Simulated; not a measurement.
# GeH6NOSb: single points with varied inputs

How do the results and run time of GeH6NOSb respond when the settings are drawn wide?

The runs use an electronic-structure code, Gaussian basis; the settings change from run to run.

## (1) The molecule

The geometry comes from an earlier relaxation with PBE0-D4 in a triple-zeta def2 set; it is a stationary point, not always the lowest conformer. Sb takes a core potential in def2 sets; no spin-orbit term is included.

SMILES `[NH2][GeH]([OH])[SbH2]`, 10 atoms, charge 0, spin multiplicity 1.

Atoms are counted from 1 here; the program's logs count them from 0.

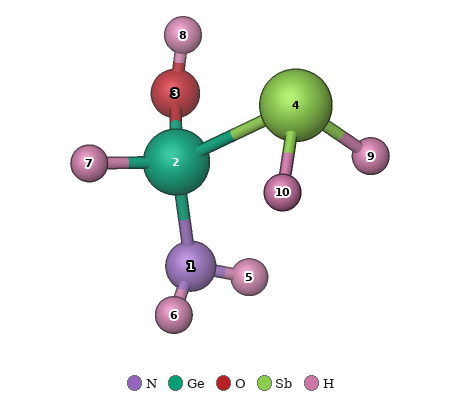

The structure; nitrogen purple, germanium teal, oxygen red, antimony green, hydrogen pink; atoms are numbered from 1 in the order of the file.

Coordinates:

```csv
atom,x (Å),y (Å),z (Å)
N1,-1.39519,-0.04744,-0.97732
Ge2,0.24934,-0.56066,-0.37540
O3,-0.11768,-2.05510,0.52748
Sb4,1.52897,1.05083,1.28821
H5,-2.01204,0.31988,-0.26626
H6,-1.36829,0.59653,-1.75565
H7,1.10587,-0.85871,-1.62779
H8,0.60310,-2.32645,1.09984
H9,0.03442,1.52861,1.96385
H10,1.45450,2.30121,0.12593
```

## (2) PBE0/def2-TZVP

This run has atoms shaken by 0.08 Å.

File in.yaml:

```yaml
crystal:
  periodic: [false, false, false]
  atoms:
    - {symbol: N, position_ang: [-1.365278, -0.057302, -1.005708]}
    - {symbol: Ge, position_ang: [0.186401, -0.516926, -0.269707]}
    - {symbol: O, position_ang: [-0.056862, -1.921884, 0.354963]}
    - {symbol: Sb, position_ang: [1.509866, 1.190659, 1.261816]}
    - {symbol: H, position_ang: [-2.007346, 0.293365, -0.158771]}
    - {symbol: H, position_ang: [-1.275374, 0.601323, -1.654021]}
    - {symbol: H, position_ang: [1.034232, -0.908640, -1.634419]}
    - {symbol: H, position_ang: [0.629922, -2.216659, 1.116292]}
    - {symbol: H, position_ang: [-0.057361, 1.500983, 2.000178]}
    - {symbol: H, position_ang: [1.501336, 2.345626, 0.106159]}
basis:
  gaussian: {orbitals: def2-TZVP}
hamiltonian: {xc: {name: PBE0}}
```

Run with:

```bash
> dft run in.yaml --threads 4 --pin off --events-out ev --progress --plain --max-ram 10444MiB
```

The program printed:

```text
Functional definition: PBE0
  name "PBE0"
  cite "Adamo & Barone, J. Chem. Phys. 110, 6158 (1999) doi:10.1063/1.478522"
  cite "Perdew, Burke & Ernzerhof, Phys. Rev. Lett. 77, 3865 (1996) doi:10.1103/PhysRevLett.77.3865"
  parent pbe
  parameter a = 0.25
  parameter kappa = 0.804
  parameter beta = 0.06672455060314922
  exchange = (1 - a)*pbe_x(kappa = kappa, mu = beta*pi^2/3) + a*exact_x
  correlation = pbe_c(beta = beta)
1412 factors; their error is unknown
mean field evaluation 1: about -66668.9635 eV, gradient 8.0e1 eV
mean field evaluation 2: about -66627.0494 eV, gradient 1.5e2 eV
mean field evaluation 4: about -66679.8335 eV, gradient 1.1e1 eV
mean field evaluation 8: about -66680.0382 eV, gradient 2.3e-1 eV
mean field evaluation 16: about -66680.4813 eV, gradient 6.9e-5 eV
mean field -66680.48131919 eV, -2450.4624908267 hartree, gradient 3.9e-5 eV, S^2 0.000000; 0 other end points of the search recorded, 0 dependent functions left out
reference -66680.48135247 eV, -2450.4624920498 hartree; 38, 38 occupied and 158, 158 virtual orbitals, 1412 factors
Total energy: -66680.48135247 eV, -2450.4624920498 hartree
```

It took 1.8 s on 4 threads of Intel Xeon Platinum 8488C, shared host.

## (3) B97M-V/ANO-RCC-VTZP

Options: the search for lower states set to off.

File in.yaml:

```yaml
crystal:
  periodic: [false, false, false]
  atoms:
    - {symbol: N, position_ang: [-1.395193, -0.047437, -0.977323]}
    - {symbol: Ge, position_ang: [0.249335, -0.560663, -0.375399]}
    - {symbol: O, position_ang: [-0.117675, -2.055100, 0.527480]}
    - {symbol: Sb, position_ang: [1.528968, 1.050828, 1.288212]}
    - {symbol: H, position_ang: [-2.012036, 0.319877, -0.266262]}
    - {symbol: H, position_ang: [-1.368288, 0.596531, -1.755651]}
    - {symbol: H, position_ang: [1.105865, -0.858705, -1.627787]}
    - {symbol: H, position_ang: [0.603099, -2.326446, 1.099842]}
    - {symbol: H, position_ang: [0.034421, 1.528608, 1.963855]}
    - {symbol: H, position_ang: [1.454504, 2.301209, 0.125933]}
basis:
  gaussian: {orbitals: ANO-RCC-VTZP}
hamiltonian: {xc: {name: B97M-V}}
scf: {lower_state_search: off}
output: {forces: true}
```

Same command.

The program printed:

```text
Functional definition: B97M-V
  name "B97M-V"
  cite "Mardirossian & Head-Gordon, J. Chem. Phys. 142, 074111 (2015) doi:10.1063/1.4907719"
  cite "Becke, J. Chem. Phys. 107, 8554 (1997) doi:10.1063/1.475007"
  cite "Vydrov & Van Voorhis, J. Chem. Phys. 133, 244103 (2010) doi:10.1063/1.3521275"
  # Of w^i u^j: cxij and so on, Table III.
  parameter cx00 = 1.000
  parameter cx01 = 1.308
  parameter cx02 = 1.901
  parameter cx10 = 0.416
  parameter cx11 = 3.070
  parameter css00 = 1.000
  parameter css02 = -1.855
  parameter css10 = -5.668
  parameter css32 = -20.497
  parameter css42 = -20.364
  parameter cos00 = 1.000
  parameter cos01 = 1.573
  parameter cos03 = -6.298
  parameter cos10 = 2.535
  parameter cos32 = -6.427
  parameter b = 6.0
  parameter c = 0.01
  gx(w, u) = cx00 + cx01*u + cx02*u^2 + (cx10 + cx11*u)*w
  gss(w, u) = css00 + css02*u^2 + css10*w + (css32*w^3 + css42*w^4)*u^2
  gos(w, u) = cos00 + cos01*u + cos03*u^3 + cos10*w + cos32*w^3*u^2
  exchange = spin_sum(e_x_unif_s*gx(b97_w, b97_u_x))
  correlation = spin_sum(e_c_pw_mod_same_spin*gss(b97_w, b97_u_same))
      + integral(e_c_pw_mod_opposite_spin*gos(b97_w_opposite, b97_u_opposite)) + vv10(b, c)
these checks for a lower state are left out or cut short: stability, starts, cluster_reference, orbital_swaps, neighbouring_geometries, increment
1900 factors; their error is unknown
mean field evaluation 1: about -237042.6287 eV, gradient 8.5e1 eV
mean field evaluation 2: about -236900.1885 eV, gradient 2.2e2 eV
mean field evaluation 4: about -237054.9773 eV, gradient 2.5e1 eV
mean field evaluation 8: about -237056.0675 eV, gradient 4.1e-1 eV
mean field evaluation 16: about -237056.0334 eV, gradient 1.3e-3 eV
mean field -237056.03343787 eV, -8711.6485464912 hartree, gradient 6.0e-6 eV, S^2 0.000000; 0 other end points of the search recorded, 0 dependent functions left out
the calculation of the forces begins
reference -237056.03355994 eV, -8711.6485509772 hartree; 52, 52 occupied and 203, 203 virtual orbitals, 1900 factors
Total energy: -237056.03355994 eV, -8711.6485509772 hartree
Relativity: scalar
Atom 0 at    -1.395193    -0.047437    -0.977323 Å, force    -0.101843    -0.051141    -0.027721 eV/Å
Atom 1 at     0.249335    -0.560663    -0.375399 Å, force     0.073313     0.023566    -0.142553 eV/Å
Atom 2 at    -0.117675    -2.055100     0.527480 Å, force     0.025088    -0.060349     0.039009 eV/Å
Atom 3 at     1.528968     1.050828     1.288212 Å, force     0.197841    -0.028371     0.146875 eV/Å
Atom 4 at    -2.012036     0.319877    -0.266262 Å, force     0.140911    -0.003636    -0.146142 eV/Å
Atom 5 at    -1.368288     0.596531    -1.755651 Å, force    -0.002871    -0.073660     0.187138 eV/Å
Atom 6 at     1.105865    -0.858705    -1.627787 Å, force    -0.113837    -0.004644     0.075291 eV/Å
Atom 7 at     0.603099    -2.326446     1.099842 Å, force    -0.103841     0.057249    -0.098799 eV/Å
Atom 8 at     0.034421     1.528608     1.963855 Å, force    -0.122771     0.035198     0.069011 eV/Å
Atom 9 at     1.454504     2.301209     0.125933 Å, force     0.008011     0.105788    -0.102109 eV/Å
Dipole moment:     0.239900     0.303284     0.064757 e Å
Checks for a lower state left out: stability, starts, cluster_reference, orbital_swaps, neighbouring_geometries, increment
```

It took 11 s on 4 threads of Intel Xeon Platinum 8488C, shared host; peak memory 0.7 GiB.

Largest force 0.248 eV/Å, dipole 1.88 D.

## (4) B97/def2-TZVPP

in.yaml, as its differences from that of step 3:

```diff
@@ -14,5 +14,3 @@
 basis:
-  gaussian: {orbitals: ANO-RCC-VTZP}
-hamiltonian: {xc: {name: B97M-V}}
-scf: {lower_state_search: off}
-output: {forces: true}
+  gaussian: {orbitals: def2-TZVPP}
+hamiltonian: {xc: {name: B97}}
```

Launched as before.

The program printed:

```text
Functional definition: B97
  name "B97"
  cite "Becke, J. Chem. Phys. 107, 8554 (1997) doi:10.1063/1.475007"
  parameter cx = 0.1943
  parameter cx0 = 0.8094
  parameter cx1 = 0.5073
  parameter cx2 = 0.7481
  parameter css0 = 0.1737
  parameter css1 = 2.3487
  parameter css2 = -2.4868
  parameter cos0 = 0.9454
  parameter cos1 = 0.7471
  parameter cos2 = -4.5961
  exchange = spin_sum(e_x_unif_s*poly(b97_u_x, cx0, cx1, cx2)) + cx*exact_x
  correlation = spin_sum(e_c_pw_same_spin*poly(b97_u_same, css0, css1, css2))
      + integral(e_c_pw_opposite_spin*poly(b97_u_opposite, cos0, cos1, cos2))
1485 factors; their error is unknown
mean field evaluation 1: about -66678.1604 eV, gradient 8.3e1 eV
mean field evaluation 2: about -66611.7722 eV, gradient 1.8e2 eV
mean field evaluation 4: about -66689.8109 eV, gradient 1.2e1 eV
mean field evaluation 8: about -66690.0640 eV, gradient 1.5e-1 eV
mean field evaluation 16: about -66690.4073 eV, gradient 7.5e-4 eV
mean field -66690.40730828 eV, -2450.8272641977 hartree, gradient 1.3e-5 eV, S^2 0.000000; 0 other end points of the search recorded, 0 dependent functions left out
reference -66690.40733710 eV, -2450.8272652567 hartree; 38, 38 occupied and 206, 206 virtual orbitals, 1485 factors
Total energy: -66690.40733710 eV, -2450.8272652567 hartree
```

Wall time 4.2 s (4 threads of Intel Xeon Platinum 8488C, shared host); peak memory 0.61 GiB.

## (5) SVWN5/def2-TZVPD

in.yaml, as its differences from that of step 4:

```diff
@@ -14,3 +14,4 @@
 basis:
-  gaussian: {orbitals: def2-TZVPP}
-hamiltonian: {xc: {name: B97}}
+  gaussian: {orbitals: def2-TZVPD}
+hamiltonian: {xc: {name: SVWN5}}
+output: {forces: true}
```

Launched as before.

The program printed:

```text
Functional definition: SVWN5
  name "SVWN5"
  cite "Dirac, Proc. Camb. Phil. Soc. 26, 376 (1930) doi:10.1017/S0305004100016108"
  cite "Slater, Phys. Rev. 81, 385 (1951) doi:10.1103/PhysRev.81.385"
  cite "Vosko, Wilk & Nusair, Can. J. Phys. 58, 1200 (1980) doi:10.1139/p80-159"
  exchange = slater_x
  correlation = vwn5_c
1455 factors; their error is unknown
mean field evaluation 1: about -66553.7965 eV, gradient 1.0e2 eV
mean field evaluation 2: about -66345.8291 eV, gradient 2.6e2 eV
mean field evaluation 4: about -66568.2747 eV, gradient 3.6e1 eV
mean field evaluation 8: about -66570.5935 eV, gradient 7.1e-1 eV
mean field evaluation 16: about -66570.5786 eV, gradient 1.5e-3 eV
mean field -66570.57858735 eV, -2446.4236399262 hartree, gradient 2.8e-5 eV, S^2 0.000000; 0 other end points of the search recorded, 0 dependent functions left out
the calculation of the forces begins
reference -66570.57864134 eV, -2446.4236419103 hartree; 38, 38 occupied and 203, 203 virtual orbitals, 1455 factors
Total energy: -66570.57864134 eV, -2446.4236419103 hartree
Atom 0 at    -1.395193    -0.047437    -0.977323 Å, force     0.437430    -0.542859     0.111253 eV/Å
Atom 1 at     0.249335    -0.560663    -0.375399 Å, force    -0.123173     0.169984     0.137430 eV/Å
Atom 2 at    -0.117675    -2.055100     0.527480 Å, force    -0.530551     0.299408    -0.497108 eV/Å
Atom 3 at     1.528968     1.050828     1.288212 Å, force     0.097897    -0.235770     0.010338 eV/Å
Atom 4 at    -2.012036     0.319877    -0.266262 Å, force    -0.297176     0.146182     0.381155 eV/Å
Atom 5 at    -1.368288     0.596531    -1.755651 Å, force     0.043392     0.273378    -0.411945 eV/Å
Atom 6 at     1.105865    -0.858705    -1.627787 Å, force     0.009683    -0.022823    -0.069231 eV/Å
Atom 7 at     0.603099    -2.326446     1.099842 Å, force     0.516488    -0.181225     0.421406 eV/Å
Atom 8 at     0.034421     1.528608     1.963855 Å, force    -0.103067     0.035176    -0.003420 eV/Å
Atom 9 at     1.454504     2.301209     0.125933 Å, force    -0.050924     0.058549    -0.079877 eV/Å
Dipole moment:     0.200330     0.312164     0.023302 e Å
```

It took 1.6 s on 4 threads of Intel Xeon Platinum 8488C, shared host.

Largest force 0.786 eV/Å, dipole 1.79 D.

## (6) LC-wPBE/STO-3G

in.yaml, as its differences from that of step 5:

```diff
@@ -14,4 +14,4 @@
 basis:
-  gaussian: {orbitals: def2-TZVPD}
-hamiltonian: {xc: {name: SVWN5}}
+  gaussian: {orbitals: STO-3G}
+hamiltonian: {xc: {name: LC-wPBE}}
 output: {forces: true}
```

Same command.

The program printed:

```text
Functional definition: LC-wPBE
  name "LC-wPBE"
  cite "Vydrov & Scuseria, J. Chem. Phys. 125, 234109 (2006) doi:10.1063/1.2409292"
  cite "Heyd & Scuseria, J. Chem. Phys. 120, 7274 (2004) doi:10.1063/1.1668634"
  cite "Ernzerhof & Perdew, J. Chem. Phys. 109, 3313 (1998) doi:10.1063/1.476928"
  cite "Perdew, Burke & Ernzerhof, Phys. Rev. Lett. 77, 3865 (1996) doi:10.1103/PhysRevLett.77.3865"
  parent pbe
  parameter omega = 0.4/bohr
  exchange = pbe_x_sr(omega) + exact_x_lr(omega)
  correlation = pbe_c
682 factors; integrals over basis functions are off by at most 3.5e-5 eV
215 factors; integrals over basis functions are off by at most 5.4e-6 eV
mean field evaluation 1: about -229588.1319 eV, gradient 2.6e1 eV
mean field evaluation 2: about -229589.8327 eV, gradient 1.6e1 eV
mean field evaluation 4: about -229590.5815 eV, gradient 4.2e-1 eV
mean field evaluation 8: about -229590.5176 eV, gradient 1.1e-2 eV
mean field -229590.51758928 eV, -8437.2958993640 hartree, gradient 6.7e-6 eV, S^2 0.000000; 0 other end points of the search recorded, 0 dependent functions left out
the calculation of the forces begins
reference -229590.51758929 eV, -8437.2958993641 hartree; 52, 52 occupied and 9, 9 virtual orbitals, 682 factors
Total energy: -229590.51758929 eV, -8437.2958993641 hartree
Atom 0 at    -1.395193    -0.047437    -0.977323 Å, force     3.331636    -2.091943     1.064503 eV/Å
Atom 1 at     0.249335    -0.560663    -0.375399 Å, force    -0.347490    -0.960684    -0.818673 eV/Å
Atom 2 at    -0.117675    -2.055100     0.527480 Å, force    -2.701379     1.811294    -2.765896 eV/Å
Atom 3 at     1.528968     1.050828     1.288212 Å, force    -1.794745     0.662744    -1.289079 eV/Å
Atom 4 at    -2.012036     0.319877    -0.266262 Å, force    -0.928846     0.531079     0.828604 eV/Å
Atom 5 at    -1.368288     0.596531    -1.755651 Å, force    -0.111485     0.881240    -1.007321 eV/Å
Atom 6 at     1.105865    -0.858705    -1.627787 Å, force    -1.282605     0.507364     1.836301 eV/Å
Atom 7 at     0.603099    -2.326446     1.099842 Å, force     2.584543    -0.400862     1.575577 eV/Å
Atom 8 at     0.034421     1.528608     1.963855 Å, force     1.046460    -0.239094    -0.279295 eV/Å
Atom 9 at     1.454504     2.301209     0.125933 Å, force     0.203911    -0.701137     0.855279 eV/Å
Dipole moment:     0.048360     0.362104    -0.070826 e Å
```

Run time: 0.95 s. Hardware: 4 threads of Intel Xeon Platinum 8488C, shared host.

Largest force 4.269 eV/Å, dipole 1.79 D.

## (7) B2GP-PLYP/def2-mTZVP

Set apart from the defaults: charge -1, multiplicity 2.

in.yaml, as its differences from that of step 6:

```diff
@@ -14,4 +14,6 @@
 basis:
-  gaussian: {orbitals: STO-3G}
-hamiltonian: {xc: {name: LC-wPBE}}
+  gaussian: {orbitals: def2-mTZVP}
+total_charge: -1
+magnetization: {spin_polarized: true, initial_magnetization: 1}
+hamiltonian: {xc: {name: B2GP-PLYP}}
 output: {forces: true}
```

Launched as before.

The program printed:

```text
Functional definition: B2GP-PLYP
  name "B2GP-PLYP"
  cite "Karton, Tarnopolsky, Lamère, Schatz & Martin, J. Phys. Chem. A 112, 12868 (2008) doi:10.1021/jp801805p"
  cite "Becke, Phys. Rev. A 38, 3098 (1988) doi:10.1103/PhysRevA.38.3098"
  cite "Lee, Yang & Parr, Phys. Rev. B 37, 785 (1988) doi:10.1103/PhysRevB.37.785"
  parameter a = 0.65
  parameter c = 0.36
  exchange = (1 - a)*b88_x + a*exact_x
  correlation = (1 - c)*lyp_c + c*(mp2_os + mp2_ss)
1335 factors; integrals over basis functions are off by at most 1.0e-3 eV
mean field evaluation 1: about -66651.8270 eV, gradient 2.8e1 eV
mean field evaluation 2: about -66651.8845 eV, gradient 2.8e1 eV
mean field evaluation 4: about -66654.9769 eV, gradient 2.3e0 eV
mean field evaluation 8: about -66655.0633 eV, gradient 5.3e-1 eV
mean field evaluation 16: about -66655.1205 eV, gradient 1.8e-1 eV
mean field evaluation 32: about -66654.9788 eV, gradient 2.7e0 eV
mean field -66655.16476146 eV, -2449.5321244904 hartree, gradient 4.7e-6 eV, S^2 0.759099; 6 other end points of the search recorded, 0 dependent functions left out
15 core orbitals not correlated: weight in the atoms' cores, before any rotation towards them, 1.000 or more for the frozen orbitals, at most 0.000 for the correlated occupied ones
reference -66655.16489748 eV, -2449.5321294889 hartree; 24, 23 occupied and 94, 95 virtual orbitals, 1335 factors
second order -23.78724637 eV of doubles, -0.00000000 eV of singles
the calculation of the forces begins
Total energy: -66663.72830617 eV, -2449.8468289540 hartree
Atom 0 at    -1.395193    -0.047437    -0.977323 Å, force    -1.607125    -0.358306    -0.763515 eV/Å
Atom 1 at     0.249335    -0.560663    -0.375399 Å, force     0.725815     1.044006    -0.041085 eV/Å
Atom 2 at    -0.117675    -2.055100     0.527480 Å, force    -0.623640    -0.885222    -0.097340 eV/Å
Atom 3 at     1.528968     1.050828     1.288212 Å, force     1.341177     0.334489     1.921550 eV/Å
Atom 4 at    -2.012036     0.319877    -0.266262 Å, force     0.088800     0.096168     0.043569 eV/Å
Atom 5 at    -1.368288     0.596531    -1.755651 Å, force     0.039064     0.078317     0.034797 eV/Å
Atom 6 at     1.105865    -0.858705    -1.627787 Å, force     0.124426    -0.521325    -0.633458 eV/Å
Atom 7 at     0.603099    -2.326446     1.099842 Å, force     0.310618     0.162274     0.263874 eV/Å
Atom 8 at     0.034421     1.528608     1.963855 Å, force    -0.316184    -0.168762     0.109779 eV/Å
Atom 9 at     1.454504     2.301209     0.125933 Å, force    -0.082951     0.218362    -0.838172 eV/Å
Dipole moment:    -0.170389    -0.046056    -0.276319 e Å
```

It took 16 s on 4 threads of Intel Xeon Platinum 8488C, shared host; peak memory 0.88 GiB.

Largest force 2.367 eV/Å, ⟨S²⟩ 0.759.

## (8) r2SCAN/def2-TZVPP

Options: charge +1, multiplicity 2, restricted open-shell orbitals, D4 dispersion, high accuracy.

in.yaml, as its differences from that of step 7:

```diff
@@ -14,6 +14,7 @@
 basis:
-  gaussian: {orbitals: def2-mTZVP}
-total_charge: -1
-magnetization: {spin_polarized: true, initial_magnetization: 1}
-hamiltonian: {xc: {name: B2GP-PLYP}}
+  gaussian: {orbitals: def2-TZVPP}
+total_charge: 1
+magnetization: {spin_polarized: false, initial_magnetization: 1}
+hamiltonian: {xc: {name: r2SCAN}, dispersion: d4}
+accuracy: high
 output: {forces: true}
```

The command is unchanged.

The program printed:

```text
Functional definition: r2SCAN
  name "r2SCAN"
  cite "Furness, Kaplan, Ning, Perdew & Sun, J. Phys. Chem. Lett. 11, 8208 (2020) doi:10.1021/acs.jpclett.0c02405"
  cite "Furness, Kaplan, Ning, Perdew & Sun, J. Phys. Chem. Lett. 11, 9248 (2020) doi:10.1021/acs.jpclett.0c03077"
  parent r2scan
  parameter k0 = 0.174
  parameter k1 = 0.065
  parameter a1 = 4.9479
  exchange = r2scan_x(k0 = k0, k1 = k1, a1 = a1)
  correlation = r2scan_c
4409 factors; integrals over basis functions are off by at most 3.4e-8 eV
mean field evaluation 1: about -66658.0718 eV, gradient 1.2e2 eV
mean field evaluation 2: about -66658.0650 eV, gradient 1.2e2 eV
mean field evaluation 4: about -66672.3518 eV, gradient 6.0e1 eV
mean field evaluation 8: about -66685.6061 eV, gradient 4.9e0 eV
mean field evaluation 16: about -66685.6549 eV, gradient 1.7e-2 eV
mean field evaluation 32: about -66685.6549 eV, gradient 9.6e-9 eV
mean field evaluation 64: about -66644.8924 eV, gradient 4.1e1 eV
mean field -66685.65486233 eV, -2450.6526150304 hartree, gradient 9.6e-9 eV, S^2 0.750000; 2 other end points of the search recorded, 0 dependent functions left out
the calculation of the forces begins
reference -66685.65486644 eV, -2450.6526151815 hartree; 38, 37 occupied and 206, 207 virtual orbitals, 4409 factors
Total energy: -66685.70432920 eV, -2450.6544329043 hartree
Atom 0 at    -1.395193    -0.047437    -0.977323 Å, force     0.700672     0.670128     0.631091 eV/Å
Atom 1 at     0.249335    -0.560663    -0.375399 Å, force    -0.184587    -1.948181    -0.825507 eV/Å
Atom 2 at    -0.117675    -2.055100     0.527480 Å, force     0.027024     0.896156    -0.183625 eV/Å
Atom 3 at     1.528968     1.050828     1.288212 Å, force    -0.328080     0.457252    -0.037740 eV/Å
Atom 4 at    -2.012036     0.319877    -0.266262 Å, force    -0.557869    -0.203143     0.052988 eV/Å
Atom 5 at    -1.368288     0.596531    -1.755651 Å, force    -0.141486     0.098540    -0.310713 eV/Å
Atom 6 at     1.105865    -0.858705    -1.627787 Å, force     0.059432     0.179713     0.231369 eV/Å
Atom 7 at     0.603099    -2.326446     1.099842 Å, force     0.142505    -0.274429     0.157948 eV/Å
Atom 8 at     0.034421     1.528608     1.963855 Å, force     0.157371     0.075768     0.142761 eV/Å
Atom 9 at     1.454504     2.301209     0.125933 Å, force     0.125019     0.048196     0.141427 eV/Å
Dipole moment:    -0.043276     0.395365    -0.111774 e Å
```

Wall time 26 s (4 threads of Intel Xeon Platinum 8488C, shared host); peak memory 2 GiB.

Largest force 2.124 eV/Å.

[end of part 1 of 2]
